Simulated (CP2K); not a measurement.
# C4H6 (SMILES C1=CCC1) at B3LYP/6-31G(d) (spherical functions)

What is the vertical ionisation energy of C4H6 at B3LYP/6-31G* (spherical functions)? 

The results are computed with CP2K 2026.2.

1 further run of the same task is left out (set aside as unsound or not needed).

**The experiment to reproduce.**

NIST CCCBDB quotes, for the gas: dipole moment 0.13 D.

How close the calculation comes is told below.

### Step 1. Starting point

C4H6 has 10 atoms, charge 0, and is taken as a singlet. As SMILES, `C1=CCC1`. Geometry: relaxed at PBE0-D4/def2-TZVP.

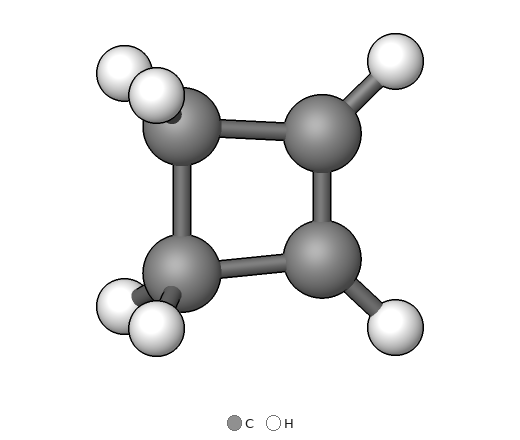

The structure, seen from a chosen angle (carbon grey, hydrogen white).

### Step 2. A single-point energy at B3LYP/6-31G(d) (spherical functions)

File molecule.inp:

```
&GLOBAL
  PROJECT_NAME molecule
  RUN_TYPE ENERGY
  PRINT_LEVEL MEDIUM
&END GLOBAL

&FORCE_EVAL
  METHOD QS
  &DFT
    BASIS_SET_FILE_NAME ./6_31gs.basis
    POTENTIAL_FILE_NAME POTENTIAL
    CHARGE 0
    MULTIPLICITY 1
    &QS
      METHOD GAPW
      EPS_DEFAULT 1.0E-10
    &END QS
    &MGRID
      CUTOFF 280
      REL_CUTOFF 50
      NGRIDS 4
    &END MGRID
    ! isolated system
    &POISSON
      PERIODIC NONE
      POISSON_SOLVER MULTIPOLE
    &END POISSON
    &SCF
      SCF_GUESS ATOMIC
      EPS_SCF 1.0E-07
      MAX_SCF 150
      ADDED_MOS 5
      &DIAGONALIZATION
        ALGORITHM STANDARD
      &END DIAGONALIZATION
      &MIXING
        METHOD DIRECT_P_MIXING
        ALPHA 0.4
      &END MIXING
    &END SCF
    ! functional
    &XC
      &XC_FUNCTIONAL
        &HYB_GGA_XC_B3LYP
        &END HYB_GGA_XC_B3LYP
      &END XC_FUNCTIONAL
      ! exact exchange
      &HF
        FRACTION 0.2
        &SCREENING
          EPS_SCHWARZ 1.0E-10
          SCREEN_ON_INITIAL_P F
        &END SCREENING
        &INTERACTION_POTENTIAL
          POTENTIAL_TYPE COULOMB
        &END INTERACTION_POTENTIAL
        &MEMORY
          MAX_MEMORY 1050
        &END MEMORY
      &END HF
    &END XC
    ! extra output
    &PRINT
      &MOMENTS
        PERIODIC F
        REFERENCE COM
        MAX_MOMENT 1
      &END MOMENTS
      &MO ON
        ENERGIES T
        OCCUPATION_NUMBERS T
        NDIGITS 6
        &EACH
          QS_SCF 0
        &END EACH
        ADD_LAST NUMERIC
      &END MO
      &LOWDIN ON
      &END LOWDIN
      &HIRSHFELD OFF
      &END HIRSHFELD
      &MO_MOLDEN ON
        NDIGITS 8
      &END MO_MOLDEN
    &END PRINT
  &END DFT
  ! atoms, cell and kinds
  &SUBSYS
    &CELL
      ABC [angstrom] 10.9 10.8 9.7
      PERIODIC NONE
    &END CELL
    &COORD
      UNIT bohr
      C     -0.6236096     1.9095682    -0.7301902
      C     -2.0692501     0.2301686     0.4716756
      C      0.0296687    -1.6708958     0.7844253
      C      1.7183280     0.2910178    -0.6196412
      H     -0.9758546     3.7696257    -1.5134817
      H     -4.0392896     0.2107045     1.0336802
      H     -0.2244995    -3.4646239    -0.2091927
      H      0.5999880    -2.0709509     2.7298984
      H      3.2830212     1.0461524     0.4988877
      H      2.4585337    -0.3477096    -2.4402033
    &END COORD
    &TOPOLOGY
      &CENTER_COORDINATES
      &END CENTER_COORDINATES
    &END TOPOLOGY
    &KIND C
      BASIS_SET 6-31Gs
      POTENTIAL ALL
      LEBEDEV_GRID 194
      RADIAL_GRID 100
    &END KIND
    &KIND H
      BASIS_SET 6-31Gs
      POTENTIAL ALL
      LEBEDEV_GRID 194
      RADIAL_GRID 100
    &END KIND
  &END SUBSYS
&END FORCE_EVAL
```

The run is started by

```bash
OMP_NUM_THREADS=1 cp2k.psmp -i molecule.inp > molecule.out 2>&1
```

Standard output:

```text
CP2K| version string:                                       CP2K version 2026.2
[...]
 GLOBAL| Method name                                                        CP2K
[...]
 GLOBAL| Run type                                                         ENERGY
[...]
 DFT| Spin restricted Kohn-Sham (RKS) calculation                            RKS
 DFT| Multiplicity                                                             1
[...]
 DFT| Charge                                                                   0
[...]
 FUNCTIONAL| HYB_GGA_XC_B3LYP:
[...]
 QS| Method:                                                                GAPW
[...]
 QS| Density cutoff [a.u.]:                                                140.0
[...]
 QS| Relative density cutoff [a.u.]:                                        25.0
[...]
                             - Atoms:                                         10
[...]
                             - Spherical basis functions:                     68
[...]
 Number of electrons:                                                         30
[...]
     1 P_Mix/Diag. 0.40E+00    2.4     0.49518089      -156.8572167472 -1.57E+02
[...]
    14 DIIS/Diag.  0.56E-07    1.3     0.00000003      -155.9690208117 -2.84E-14
  *** SCF run converged in    14 steps ***
[...]
  Overlap energy of the core charge distribution:               0.00001007429432
  Self energy of the core charge distribution:               -124.91383022942121
  Core Hamiltonian energy:                                    -26.11444120190337
  Hartree energy:                                              50.74302230262995
  Exchange-correlation energy:                                 -7.98951400085387
  Hartree-Fock Exchange energy:                                -4.57621782856777
[...]
                     Mulliken Population Analysis
 #  Atom  Element  Kind  Atomic population                           Net charge
       1     C        1          6.097862                             -0.097862
       2     C        1          6.097825                             -0.097825
       3     C        1          6.303930                             -0.303930
       4     C        1          6.303932                             -0.303932
       5     H        2          0.882293                              0.117707
       6     H        2          0.882228                              0.117772
       7     H        2          0.858020                              0.141980
       8     H        2          0.857868                              0.142132
       9     H        2          0.858053                              0.141947
      10     H        2          0.857989                              0.142011
 # Total charge                             30.000000                 -0.000000
[...]
  Dipole moment [Debye]
    X=  0.8419035E-01 Y= -0.6810813E-01 Z=  0.9042042E-02  Total=      0.1086669
 ENERGY| Total FORCE_EVAL ( QS ) energy [hartree]           -155.969020811654701
[...]
```

Run time: 20 s. Hardware: 1 thread of Arm Neoverse V2, shared host; peak memory 0.69 GiB.

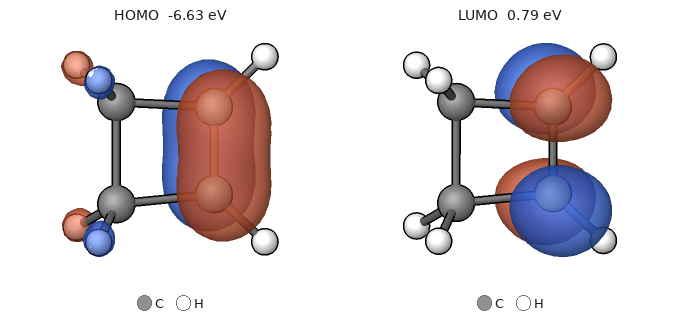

Frontier orbitals of this run, surfaces at ±0.2 Å^-3/2.

### Step 3. The doublet cation, same level

File job.inp:

```
&FORCE_EVAL
    METHOD QS
    &DFT
        BASIS_SET_FILE_NAME ./6_31gs.basis
        POTENTIAL_FILE_NAME POTENTIAL
        CHARGE 1
        MULTIPLICITY 2
        UKS T
        ! Quickstep
        &QS
            METHOD GAPW
            EPS_DEFAULT 1.0E-10
        &END QS
        ! plane-wave cutoff in Ry
        &MGRID
            CUTOFF 280
            REL_CUTOFF 50
            NGRIDS 4
        &END MGRID
        &POISSON
            PERIODIC NONE
            POISSON_SOLVER MULTIPOLE
        &END POISSON
        ! self-consistent field
        &SCF
            SCF_GUESS ATOMIC
            EPS_SCF 1.0E-06
            MAX_SCF 30
            &OT
                MINIMIZER DIIS
                PRECONDITIONER FULL_ALL
            &END OT
            &OUTER_SCF
                EPS_SCF 1.0E-06
                MAX_SCF 10
            &END OUTER_SCF
        &END SCF
        &XC
            &XC_FUNCTIONAL
                &HYB_GGA_XC_B3LYP
                &END HYB_GGA_XC_B3LYP
            &END XC_FUNCTIONAL
            ! exact exchange
            &HF
                FRACTION 0.2
                &SCREENING
                    EPS_SCHWARZ 1.0E-10
                &END SCREENING
                &MEMORY
                    MAX_MEMORY 1050
                &END MEMORY
            &END HF
        &END XC
        ! extra output
        &PRINT
            &MOMENTS
                PERIODIC F
                REFERENCE COM
                MAX_MOMENT 1
            &END MOMENTS
            &MO_CUBES
                NLUMO 5
                NHOMO -1
                WRITE_CUBE F
            &END MO_CUBES
            &LOWDIN ON
            &END LOWDIN
            &HIRSHFELD OFF
            &END HIRSHFELD
        &END PRINT
    &END DFT
    ! structure
    &SUBSYS
        ! box in angstrom
        &CELL
            ABC 10.9 10.8 9.7
            PERIODIC NONE
        &END CELL
        &COORD
            UNIT bohr
            C     -0.6236096     1.9095682    -0.7301902
            C     -2.0692501     0.2301686     0.4716756
            C      0.0296687    -1.6708958     0.7844253
            C      1.7183280     0.2910178    -0.6196412
            H     -0.9758546     3.7696257    -1.5134817
            H     -4.0392896     0.2107045     1.0336802
            H     -0.2244995    -3.4646239    -0.2091927
            H      0.5999880    -2.0709509     2.7298984
            H      3.2830212     1.0461524     0.4988877
            H      2.4585337    -0.3477096    -2.4402033
        &END COORD
        &TOPOLOGY
            &CENTER_COORDINATES
            &END CENTER_COORDINATES
        &END TOPOLOGY
        &KIND C
            BASIS_SET 6-31Gs
            POTENTIAL ALL
            LEBEDEV_GRID 194
            RADIAL_GRID 100
        &END KIND
        &KIND H
            BASIS_SET 6-31Gs
            POTENTIAL ALL
            LEBEDEV_GRID 194
            RADIAL_GRID 100
        &END KIND
    &END SUBSYS
&END FORCE_EVAL

&GLOBAL
    PROJECT job
    RUN_TYPE ENERGY
    PRINT_LEVEL MEDIUM
&END GLOBAL
```

The run is started by

```bash
OMP_NUM_THREADS=1 cp2k.psmp -i job.inp > job.out 2>&1
```

Standard output, shortened:

```text
CP2K| version string:                                       CP2K version 2026.2
[...]
 GLOBAL| Method name                                                        CP2K
[...]
 GLOBAL| Run type                                                         ENERGY
[...]
 DFT| Spin unrestricted (spin-polarized) Kohn-Sham calculation               UKS
 DFT| Multiplicity                                                             2
[...]
 DFT| Charge                                                                   1
[...]
 FUNCTIONAL| HYB_GGA_XC_B3LYP:
[...]
 QS| Method:                                                                GAPW
[...]
 QS| Density cutoff [a.u.]:                                                140.0
[...]
 QS| Relative density cutoff [a.u.]:                                        25.0
[...]
                             - Atoms:                                         10
[...]
                             - Spherical basis functions:                     68
[...]
 Number of electrons:                                                         15
[...]
     1 OT DIIS     0.15E+00    3.4     0.12306211      -147.9870137306 -1.48E+02
[...]
    12 OT DIIS     0.15E+00    2.1     0.00000058      -155.6280187209 -1.13E-09
  *** SCF run converged in    12 steps ***
[...]
  Overlap energy of the core charge distribution:               0.00001007429432
  Self energy of the core charge distribution:               -124.91383022942121
  Core Hamiltonian energy:                                    -26.39906660024513
  Hartree energy:                                              51.04272760173566
  Exchange-correlation energy:                                 -7.73138274483327
  Hartree-Fock Exchange energy:                                -4.52239069929464
[...]
                     Mulliken Population Analysis
 #  Atom  Element  Kind  Atomic population (alpha,beta) Net charge  Spin moment
       1     C        1         3.210944     2.738716     0.050340     0.472228
       2     C        1         3.210771     2.738675     0.050554     0.472096
       3     C        1         3.167945     3.187210    -0.355156    -0.019265
       4     C        1         3.168045     3.187309    -0.355354    -0.019264
[...]
  Dipole moment [Debye]
    X= -0.7885409E+00 Y=  0.6248841E+00 Z= -0.7427221E-01  Total=      1.0088574
[...]
 HOMO - LUMO gap [eV] :    3.574161
 ENERGY| Total FORCE_EVAL ( QS ) energy [hartree]           -155.628018720906766
[...]
```

Run time: 1.7 min. Hardware: 1 thread of Arm Neoverse V2, shared host; peak memory 0.85 GiB.

### Step 4. Results

Level: B3LYP/6-31G* (spherical functions).

| quantity | value |
| --- | --- |
| singlet C4H6: total energy | -155.96902 Eh |
| singlet C4H6: dipole moment | 0.11 D |
| singlet C4H6: HOMO energy | -6.63 eV |
| singlet C4H6: LUMO energy | 0.79 eV |
| singlet C4H6: HOMO–LUMO gap | 7.43 eV |
| doublet cation: total energy | -155.62802 Eh |
| doublet cation: HOMO energy (highest over α and β) | -15.01 eV |
| doublet cation: LUMO energy (lowest over α and β) | -11.90 eV |
| doublet cation: ⟨S²⟩ | 0.752 |
| vertical ionisation energy (to the doublet cation) | 9.279 eV |

What this shows: Removing an electron at fixed nuclei costs 9.28 eV (214 kcal/mol). The negative HOMO energy of the first species, 6.63 eV, lies 2.65 eV below that difference. At B3LYP/6-31G*: Experiment gives 0.13 D for the dipole moment (NIST CCCBDB), so the computed value is 0.02 D (16 %) too low.
